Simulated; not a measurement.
# How well the gap of SrSnO3 (Pm-3m) can be computed, part 2 of 3

Wanted: the gap of SrSnO3 (Pm-3m) by functionals, hybrids and G0W0, carried to the basis limit, with what remains uncertain.

Density functionals, hybrids, G0W0, plane waves, PAW. Known limits of the many-body steps: not at the basis limit; no spin-orbit coupling; coarse k mesh.

So far. Step 5 (HSE06): The gap stands +1.90 eV against LDA. Step 6 (PBE0): The gap stands +2.63 eV against LDA.

The database entry behind the starting cell is an old determination (1946), so it need not match the best structure at ambient conditions.

In doubt: masses and optical values from hybrid runs of this build are listed as unsure (step 11), which bears on the screening that GW takes from such a start.

## (7) Dielectric tensor

ε∞ sets how strongly the crystal screens. Perturbation theory gives it with local fields and without a sum over empty bands.

This step: dielectric response by perturbation theory, LDA, plane waves, PAW.

Contents of input.yaml:

```yaml
crystal:
  lattice:
    - [4.0254, 0.0, 0.0]
    - [0.0, 4.0254, 0.0]
    - [0.0, 0.0, 4.0254]
  atoms:
    - { symbol: Sr, position: [0.5, 0.5, 0.5] }
    - { symbol: Sn, position: [0.0, 0.0, 0.0] }
    - { symbol: O, position: [0.5, 0.0, 0.0] }
    - { symbol: O, position: [0.0, 0.5, 0.0] }
    - { symbol: O, position: [0.0, 0.0, 0.5] }
kpoints:
  mp_grid: { grid: [6, 6, 6] }
hamiltonian:
  xc: lda
scf:
  occupations: { method: fixed }
dielectric: {}
```

Run with:

```sh
$ dft run input.yaml --threads 3 --pin off --max-ram 92160MiB --backend cuda --events-out ev --progress --plain --runs-dir out --devices 1 --max-vram 13GiB  # rebuilt from the run's record
```

Numbers of over 12 decimals in the logs are rounded to 6 here.

The program printed:

```text
GPUs: using 1 of 1 available (devices: 1).
[...]
GPU FFT provider: cuFFT
GPU libraries: cuBLAS 13.8.2, cuFFT 12.4.0, cuSOLVER 12.3.4
Crystal: 5 atoms, lattice volume = 65.227 Å³
Basis set: ecut = 420 eV, 1309 PW (Γ), exchange–correlation on 54×54×54 points (8 copies of the dense FFT grid, shifted against one another)
Bands: 26, of which v1, the nominal top of the filled ones, is band 21 counted from 1 (20 counted from 0)
Symmetry: 48 space group operations
k-points: 40 of 216 (irreducible under 8 space group operations, time reversal used)
[...]
GPU buffer pool allocated for 19683 grid points (all kernels)
[...]
SCF iter   1: F=—  HF=-10993.609279 eV  |F-HF|=—  |Δ(HF+E_count)|=         —  Δρ=1.76e-2  dr2=1.75e-1  ethr=1.77e-3  ⟨swp⟩=5.4  Hψ=4942  notcnv=0  defer=77
[...]
SCF iter   8: F=-10993.559863 eV  HF=-10993.559863 eV  |F-HF|=1.82e-11  |Δ(HF+E_count)|=  9.02e-10  Δρ=2.67e-7  dr2=5.05e-11  ethr=1.00e-12  ⟨swp⟩=9.7  Hψ=5417  notcnv=0
SCF 1 converged in 8 iterations: F = -10993.559863 eV  dr2 = 5.05e-11
[...]
the response reads at least the filled bands of the reference SCF and the lowest empty band at each k-point, and that SCF's band table does not vouch for those bands. The notice of the band table in this run's record says why
[...]
DFPT response loops at Γ: preconditioner auto → none (the input reference at scf.mixing.eps_inf says where Resta's filter doesn't serve); β = 0.50; Broyden in place of MSR1
[...]
SCF 1 converged in 4 iterations: F = -10993.561469 eV  dr2 = 5.46e-9
[...]
SCF converged after 8 iterations
Free energy (F): -10993.559863 eV
[...]
Internal energy: -10993.559863 eV  (E = F + TS)
E sigma→0 (E₀):  -10993.559863 eV
Fermi energy:    9.537719 eV
[...]
--- Band table (eV; the first three rows and the last of 40) ---
  k-point 0: bands = [... 17 lower, 8.4027, 8.6751, 8.6751, 8.6751, 11.1612, 14.6622, 14.6622, 15.4190, ... 1 higher]
  k-point 1: bands = [... 17 lower, 8.3180, 8.3180, 8.6053, 8.6053, 12.1319, 15.0555, 15.0994, 15.9825, ... 1 higher]
  k-point 2: bands = [... 17 lower, 8.2050, 8.2050, 8.4311, 8.4311, 13.9894, 15.9115, 15.9787, 17.0044, ... 1 higher]
  k-point 39: bands = [... 17 lower, 8.9329, 9.5377, 9.5377, 9.5377, 15.0931, 15.0931, 15.0931, 18.3783, ... 1 higher]
--- Dielectric response (ions clamped): 3 representative field directions + reference, inside a basis on a mesh of 216 k-points (Σ response iterations 18) ---
  ε∞ (high-frequency dielectric tensor):
        4.241333     0.000000     0.000000
        0.000000     4.241333     0.000000
        0.000000     0.000000     4.241333
  Born effective charges Z* (e; rows j = field, columns β = displacement):
    site 0:
         2.58262    0.00000    0.00000
        -0.00000    2.58262    0.00000
        -0.00000    0.00000    2.58262
    site 1:
         4.25023    0.00000    0.00000
        -0.00000    4.25023    0.00000
[...]
site 2:
[...]
site 3:
[...]
0.00000    0.00000   -1.78374
    site 4:
        -1.78374    0.00000   -0.00000
        -0.00000   -1.78374    0.00000
        -0.00000    0.00000   -3.26538
  Z* charge neutrality: 2.262e-3 e pre-enforcement
  solved inside a basis spanned on kpoints, on 6×6×6 k-points, its susceptibility summed on 10×10×10: ε∞ is read to err by 1.2e-2, Z* by 2.1e-2 e (field_mesh: kpoints solves on kpoints); Z* is corrected for what the basis lacks
```

Run time: 10 s. Hardware: 1 × NVIDIA H100 80GB HBM3 (shared by 6 runs) with 3 threads of AMD EPYC 7R13 (Zen 3), shared host; peak memory 1.2 GiB; 20 s of CPU time.

This step gave:

```yaml
stated_error_of_eps_infinity: 0.012
```

One over ε∞ averages 0.24, near the quarter of exact exchange in PBE0.

High-frequency dielectric tensor:

```
4.24 0.00 0.00
0.00 4.24 0.00
0.00 0.00 4.24
```

## (8) G0W0, 4×4×4 mesh, 84 empty bands, screening to 69 eV

Now the one-shot GW correction: screening in the RPA, then the self-energy of the levels asked for.

This step: G0W0 on LDA, plane waves, PAW.

input.yaml, the sections that differ from step 7:

```yaml
kpoints:
  mp_grid: { grid: [4, 4, 4] }
gw:
  n_empty_bands: 84
  ecut_chi: 69
  qp_bands: [v2, c2]
  qp_kpoints: band_edges
  screening: { model: contour_deformation }
# crystal, hamiltonian, scf: as in step 7
# dielectric: removed
```

The program printed:

```text
GPUs: using 1 of 1 available (devices: 1).
[...]
GPU FFT provider: cuFFT
GPU libraries: cuBLAS 13.8.2, cuFFT 12.4.0, cuSOLVER 12.3.4
Crystal: 5 atoms, lattice volume = 65.227 Å³
Basis set: ecut = 420 eV, 1309 PW (Γ)
Bands: 26, of which v1, the nominal top of the filled ones, is band 21 counted from 1 (20 counted from 0)
Symmetry: 48 space group operations
[...]
k-points: 10 of 64
[...]
5    23     17.2688    -8.4947    -4.5792   -14.8786  0.8149    19.1389    19.0735  root
[...]
9    20      9.5386   -26.3621     5.0211   -20.9779  0.7640     9.1737     9.1756  root
     9    21      9.5386   -26.3621     5.0211   -20.9779  0.7640     9.1737     9.1756  root
     9    22     15.0931    -8.5201    -4.2207   -14.2287  0.8345    16.6121    16.5810  root
     9    23     15.0931    -8.5201    -4.2207   -14.2287  0.8345    16.6121    16.5810  root
[key lines of the parts left out:]
SCF converged after 6 iterations
Free energy (F): -10993.558023 eV
Fermi energy:    9.538639 eV
```

Wall time 7.9 s (1 × NVIDIA H100 80GB HBM3 (shared by 6 runs) with 3 threads); peak memory 1 GiB; 7.1 s of CPU time.

This step gave:

* bands summed: 105
* RPA ε∞ on this mesh (eigenvalues): 4.321, 4.321, 4.321
* plane waves in the screening matrix: 81
* G0W0 gap on the mesh: 3.482 eV
* k of the valence top: -0.5, -0.5, -0.5
* k of the conduction bottom: 0, 0, 0
* starting gap on the mesh: 1.622 eV
* least direct G0W0 gap on the computed points: 4.328 eV

The gap on the mesh goes from 1.62 eV to 3.48 eV, a correction of +1.86 eV. Between the two edge states, bare exchange in place of the xc potential would open the gap by 10.39 eV, and correlation takes back 8.53 eV.

## (9) G0W0, 4×4×4 mesh, 240 empty bands, screening to 138 eV

Another rung: the empty bands reach about as high as the screening cutoff, so the two stay in balance.

input.yaml, as its differences from that of step 8:

```diff
@@ -18,4 +18,4 @@
 gw:
-  n_empty_bands: 84
-  ecut_chi: 69
+  n_empty_bands: 240
+  ecut_chi: 138
   qp_bands: [v2, c2]
```

The program printed:

```text
GPUs: using 1 of 1 available (devices: 1).
[...]
GPU FFT provider: cuFFT
GPU libraries: cuBLAS 13.8.2, cuFFT 12.4.0, cuSOLVER 12.3.4
Crystal: 5 atoms, lattice volume = 65.227 Å³
Basis set: ecut = 420 eV, 1309 PW (Γ)
Bands: 26, of which v1, the nominal top of the filled ones, is band 21 counted from 1 (20 counted from 0)
Symmetry: 48 space group operations
[...]
k-points: 10 of 64
[...]
5    23     17.2688    -8.4947    -4.8646   -14.8786  0.8128    18.8284    18.7881  root
[...]
9    20      9.5386   -26.3621     4.6789   -20.9779  0.7579     8.8261     8.8334  root
     9    21      9.5386   -26.3621     4.6789   -20.9779  0.7579     8.8261     8.8334  root
     9    22     15.0931    -8.5201    -4.4706   -14.2287  0.8318    16.3503    16.3310  root
     9    23     15.0931    -8.5201    -4.4706   -14.2287  0.8318    16.3503    16.3310  root
[key lines of the parts left out:]
SCF converged after 6 iterations
Free energy (F): -10993.558023 eV
Fermi energy:    9.538639 eV
```

The job ended after 11 s (1 × NVIDIA H100 80GB HBM3 (shared by 6 runs) with 3 threads; peak memory 1.2 GiB; 12 s of CPU time).

This step gave:

```
bands summed                                 : 261
RPA ε∞ on this mesh (eigenvalues)            : 4.259, 4.259, 4.259
plane waves in the screening matrix          : 251
G0W0 gap on the mesh                         : 3.453 eV
k of the valence top                         : -0.5, -0.5, -0.5
k of the conduction bottom                   : 0, 0, 0
starting gap on the mesh                     : 1.622 eV
least direct G0W0 gap on the computed points : 4.312 eV
```

Against the run with 4×4×4 mesh, 84 empty bands, screening to 69 eV, the gap moves by −0.03 eV.

## (10) G0W0, 4×4×4 mesh, 516 empty bands, screening to 230 eV

input.yaml, as its differences from that of step 9:

```diff
@@ -18,4 +18,4 @@
 gw:
-  n_empty_bands: 240
-  ecut_chi: 138
+  n_empty_bands: 516
+  ecut_chi: 230.0
   qp_bands: [v2, c2]
```

The program printed:

```text
GPUs: using 1 of 1 available (devices: 1).
[...]
GPU FFT provider: cuFFT
GPU libraries: cuBLAS 13.8.2, cuFFT 12.4.0, cuSOLVER 12.3.4
Crystal: 5 atoms, lattice volume = 65.227 Å³
Basis set: ecut = 420 eV, 1309 PW (Γ)
Bands: 26, of which v1, the nominal top of the filled ones, is band 21 counted from 1 (20 counted from 0)
Symmetry: 48 space group operations
[...]
k-points: 10 of 64
[...]
GPU buffer pool allocated for 19683 grid points (all kernels)
[...]
SCF iter   1: F=—  HF=-10993.607200 eV  |F-HF|=—  |Δ(HF+E_count)|=         —  Δρ=1.74e-2  dr2=1.70e-1  ethr=1.77e-3  ⟨swp⟩=5.2  Hψ=1230  notcnv=0  defer=21
[...]
SCF iter   6: F=-10993.558023 eV  HF=-10993.558023 eV  |F-HF|=3.90e-8  |Δ(HF+E_count)|=   1.10e-7  Δρ=9.77e-6  dr2=7.56e-8  ethr=2.38e-10  ⟨swp⟩=9.5  Hψ=1297  notcnv=0
SCF 1 converged in 6 iterations: F = -10993.558023 eV  dr2 = 7.56e-8
[...]
G₀W₀ screening: q 1/10
[... further progress lines ...]
SCF converged after 6 iterations
Free energy (F): -10993.558023 eV
[...]
Internal energy: -10993.558023 eV  (E = F + TS)
E sigma→0 (E₀):  -10993.558023 eV
Fermi energy:    9.538639 eV
[...]
--- Band table (eV; the first three rows and the last of 10) ---
  k-point 0: bands = [... 17 lower, 8.4035, 8.6760, 8.6760, 8.6760, 11.1609, 14.6624, 14.6624, 15.4191, ... 1 higher]
  k-point 1: bands = [... 17 lower, 8.2509, 8.2509, 8.5267, 8.5267, 13.0315, 15.4714, 15.5361, 16.6429, ... 1 higher]
  k-point 2: bands = [... 17 lower, 8.2232, 8.2232, 8.2817, 8.2817, 15.1553, 16.3590, 16.4361, 17.1009, ... 1 higher]
  k-point 9: bands = [... 17 lower, 8.9337, 9.5386, 9.5386, 9.5386, 15.0931, 15.0931, 15.0931, 18.3784, ... 1 higher]
[...]
0    20      8.6760   -25.8473     4.3075   -20.6029  0.7539     7.7248     7.7391  root
     0    21      8.6760   -25.8473     4.3075   -20.6029  0.7539     7.7248     7.7391  root
     0    22     11.1609   -14.6987    -4.0881   -19.7025  0.8234    12.0836    12.0765  root
     0    23     14.6624    -6.2013    -4.5016   -11.7928  0.8389    15.7666    15.7523  root
     5    20      8.9174   -27.7584     3.5632   -23.3890  0.7677     8.1025     8.1113  root
     5    21      9.4628   -26.1751     4.4263   -20.7931  0.7549     8.4928     8.5071  root
     5    22     16.6481   -10.6217    -5.0565   -17.0173  0.8007    18.0166    17.9873  root
     5    23     17.2688    -8.4947    -5.0111   -14.8786  0.8120    18.6725    18.6416  root
     6    20      8.8807   -25.9331     4.2720   -20.7220  0.7556     7.9275     7.9416  root
     6    21      8.9368   -25.7830     4.5538   -20.2246  0.7522     7.9152     7.9321  root
     6    22     14.6401   -13.9873    -4.6199   -19.7470  0.8051    15.7963    15.7798  root
     6    23     16.4060    -7.5824    -4.8116   -13.6394  0.8254    17.6734    17.6513  root
     7    20      8.8073   -25.6733     4.3300   -20.3879  0.7547     7.8369     7.8519  root
     7    21      9.1066   -25.8450     4.4875   -20.3686  0.7536     8.1017     8.1177  root
     7    22     15.8362   -12.6702    -4.8530   -18.7251  0.8012    17.0597    17.0381  root
     7    23     16.4928    -9.0410    -4.7377   -15.0073  0.8191    17.7424    17.7213  root
     8    20      8.9255   -27.7792     3.5661   -23.4081  0.7676     8.1117     8.1205  root
     8    21      9.5003   -26.2663     4.4305   -20.8837  0.7549     8.5340     8.5482  root
     8    22     15.8653    -9.6192    -4.7309   -15.5696  0.8173    17.1050    17.0848  root
     8    23     16.1907    -9.5035    -4.6684   -15.3567  0.8199    17.3944    17.3755  root
     9    20      9.5386   -26.3621     4.4354   -20.9779  0.7549     8.5760     8.5900  root
     9    21      9.5386   -26.3621     4.4354   -20.9779  0.7549     8.5760     8.5900  root
     9    22     15.0931    -8.5201    -4.5878   -14.2287  0.8308    16.2289    16.2139  root
     9    23     15.0931    -8.5201    -4.5878   -14.2287  0.8308    16.2289    16.2139  root
```

It took 16 s on 1 × NVIDIA H100 80GB HBM3 (shared by 6 runs) with 3 threads; peak memory 1.7 GiB; 21 s of CPU time.

Numbers from this step:

```yaml
bands_summed: 537
rpa_eps_infinity_on_this_mesh_eigenvalues: 4.238, 4.238, 4.238
plane_waves_in_the_screening_matrix: 485
q_points_in_the_mesh: 64
g0w0_gap_on_the_mesh: 3.487 eV
k_of_the_valence_top: -0.5, -0.5, -0.5
k_of_the_conduction_bottom: 0, 0, 0
starting_gap_on_the_mesh: 1.622 eV
z_at_the_valence_top: 0.7549
z_at_the_conduction_bottom: 0.8234
least_direct_g0w0_gap_on_the_computed_points: 4.337 eV
```

Against the run with 4×4×4 mesh, 240 empty bands, screening to 138 eV, the gap moves by +0.03 eV.

Limits: finite bands, cutoff and mesh; no spin-orbit coupling; coarse k mesh. v1 is the top filled band, c1 the lowest empty one. The levels before and after the correction (eV, zero at the valence-band top of each column):

```csv
,conduction bottom,valence top
Kohn-Sham,1.62,0.00
G0W0,3.49,0.00
```

```csv
,level,occupation,energy (eV)
Kohn-Sham,Γ v2-v1,2,-0.863
Kohn-Sham,Γ c1,0,1.622
Kohn-Sham,Γ c2,0,5.124
Kohn-Sham,(-0.5 -0.5 -0.5) v2-v1,2,0.000
Kohn-Sham,(-0.5 -0.5 -0.5) c1-c2,0,5.554
G0W0,Γ v2-v1,2,-0.851
G0W0,Γ c1,0,3.487
G0W0,Γ c2,0,7.162
G0W0,(-0.5 -0.5 -0.5) v2-v1,2,0.000
G0W0,(-0.5 -0.5 -0.5) c1-c2,0,7.624
```

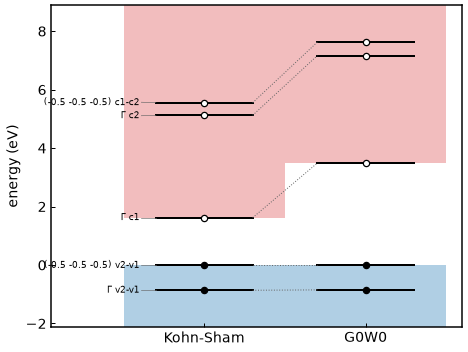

Levels before and after the correction. Shaded: valence and conduction bands. Filled marks are occupied levels, open marks empty ones.

The parts of the quasiparticle energy at the two band edges (eV; QP = start + Σx + Σc − Vxc):

```csv
run,edge,start,Σx,Σc,Vxc,Z,QP
105 bands,valence top,9.54,-26.36,5.02,-20.98,0.76,9.18
105 bands,conduction bottom,11.16,-14.70,-3.51,-19.70,0.83,12.66
261 bands,valence top,9.54,-26.36,4.68,-20.98,0.76,8.83
261 bands,conduction bottom,11.16,-14.70,-3.88,-19.70,0.83,12.29
537 bands,valence top,9.54,-26.36,4.44,-20.98,0.75,8.59
537 bands,conduction bottom,11.16,-14.70,-4.09,-19.70,0.82,12.08
```

## (11) G0W0@HSE06, 4×4×4 mesh, 516 empty bands, screening to 230 eV

One-shot GW remembers its start. Another functional's orbitals and levels show by how much.

This step: G0W0 on HSE06, plane waves, PAW.

input.yaml, as its differences from that of step 10:

```diff
@@ -14,3 +14,3 @@
 hamiltonian:
-  xc: lda
+  xc: hse06
 scf:
```

The program printed:

```text
GPUs: using 1 of 1 available (devices: 1).
[...]
GPU FFT provider: cuFFT
GPU libraries: cuBLAS 13.8.2, cuFFT 12.4.0, cuSOLVER 12.3.4
Crystal: 5 atoms, lattice volume = 65.227 Å³
Basis set: ecut = 420 eV, 1309 PW (Γ)
Bands: 26, of which v1, the nominal top of the filled ones, is band 21 counted from 1 (20 counted from 0)
Symmetry: 48 space group operations
[...]
k-points: 10 of 64
[...]
3    22     15.2749   -14.2438    -4.1946   -19.0330  0.8394    15.8713    15.8694  root
     3    23     17.0448    -7.1370    -4.2293   -11.9824  0.8589    17.6633    17.6609  root
[...]
9    20      8.7328   -26.4499     3.9676   -22.0864  0.7945     8.3356     8.3369  root
     9    21      8.7328   -26.4499     3.9676   -22.0864  0.7945     8.3356     8.3369  root
     9    22     16.1613    -8.1439    -4.2098   -12.9251  0.8611    16.7344    16.7326  root
     9    23     16.1613    -8.1439    -4.2098   -12.9251  0.8611    16.7344    16.7326  root
[key lines of the parts left out:]
Free energy (F): -11280.342701 eV
Fermi energy:    8.732791 eV
```

Wall time 42 s (1 × NVIDIA H100 80GB HBM3 (shared by 6 runs) with 3 threads); peak memory 1.8 GiB.

Numbers from this step:

```
bands summed                                 : 537
RPA ε∞ on this mesh (eigenvalues)            : 3.254, 3.254, 3.254
plane waves in the screening matrix          : 485
G0W0 gap on the mesh                         : 4.368 eV
k of the valence top                         : -0.5, -0.5, -0.5
k of the conduction bottom                   : 0, 0, 0
starting gap on the mesh                     : 3.525 eV
least direct G0W0 gap on the computed points : 5.229 eV
```

Against the run with 4×4×4 mesh, 516 empty bands, screening to 230 eV on LDA, the gap moves by +0.88 eV, while the start moved by +1.90 eV.

## (12) G0W0@LDA, 4×4×4 mesh, 516 empty bands, screening to 230 eV, plasmon pole

A plasmon pole stands in for the full frequency dependence of the screening; this run shows what that costs in accuracy.

This step: G0W0 on LDA, plane waves, PAW.

input.yaml, as its differences from that of step 11:

```diff
@@ -14,3 +14,3 @@
 hamiltonian:
-  xc: hse06
+  xc: lda
 scf:
@@ -22,2 +22,2 @@
   qp_kpoints: band_edges
-  screening: { model: contour_deformation }
+  screening: { model: godby_needs }
```

The program printed:

```text
GPUs: using 1 of 1 available (devices: 1).
[...]
GPU FFT provider: cuFFT
GPU libraries: cuBLAS 13.8.2, cuFFT 12.4.0, cuSOLVER 12.3.4
Crystal: 5 atoms, lattice volume = 65.227 Å³
Basis set: ecut = 420 eV, 1309 PW (Γ)
Bands: 26, of which v1, the nominal top of the filled ones, is band 21 counted from 1 (20 counted from 0)
Symmetry: 48 space group operations
[...]
k-points: 10 of 64
[...]
5    23     17.2688    -8.4947    -4.8868   -14.8786  0.8476    18.7888    18.7659  root
[...]
9    20      9.5386   -26.3621     4.5615   -20.9779  0.7827     8.7124     8.7160  root
     9    21      9.5386   -26.3621     4.5615   -20.9779  0.7827     8.7124     8.7160  root
     9    22     15.0931    -8.5201    -4.5241   -14.2287  0.8498    16.2830    16.2776  root
     9    23     15.0931    -8.5201    -4.5241   -14.2287  0.8498    16.2830    16.2776  root
[key lines of the parts left out:]
SCF converged after 6 iterations
Free energy (F): -10993.558023 eV
Fermi energy:    9.538639 eV
```

Elapsed: 13 s, on 1 × NVIDIA H100 80GB HBM3 (shared by 6 runs) with 3 threads; peak memory 2.2 GiB; 26 s of CPU time.

This step gave:

```yaml
bands_summed: 537
plasmon_pole_fit_frequency: 29.80 eV
rpa_eps_infinity_on_this_mesh_eigenvalues: 4.238, 4.238, 4.238
plane_waves_in_the_screening_matrix: 485
g0w0_gap_on_the_mesh: 3.477 eV
k_of_the_valence_top: -0.5, -0.5, -0.5
k_of_the_conduction_bottom: 0, 0, 0
starting_gap_on_the_mesh: 1.622 eV
least_direct_g0w0_gap_on_the_computed_points: 4.354 eV
```

Against the run with 4×4×4 mesh, 516 empty bands, screening to 230 eV, the gap moves by −0.010 eV.

(Part 2 of 3 ends here.)

[Paths, hosts, dates, memory and timing lines, banners, echoed tables and standing remarks are left out of the program output.]

[Logs are printed without paths, hosts, clocks, repeated set-up lines and the standing remarks that a program may print on its own settings, such as how far it seeks lower states.]

[Runs of the session that timed out or met a known fault of the program may be left out.]

[Cells called generated may have been cut or substituted from an entry of the Crystallography Open Database or the Materials Project.]

[Hosts, paths, dates, database ids (printed as entryN), source tags and the programs' standing remarks are cut or masked in the printed files.]
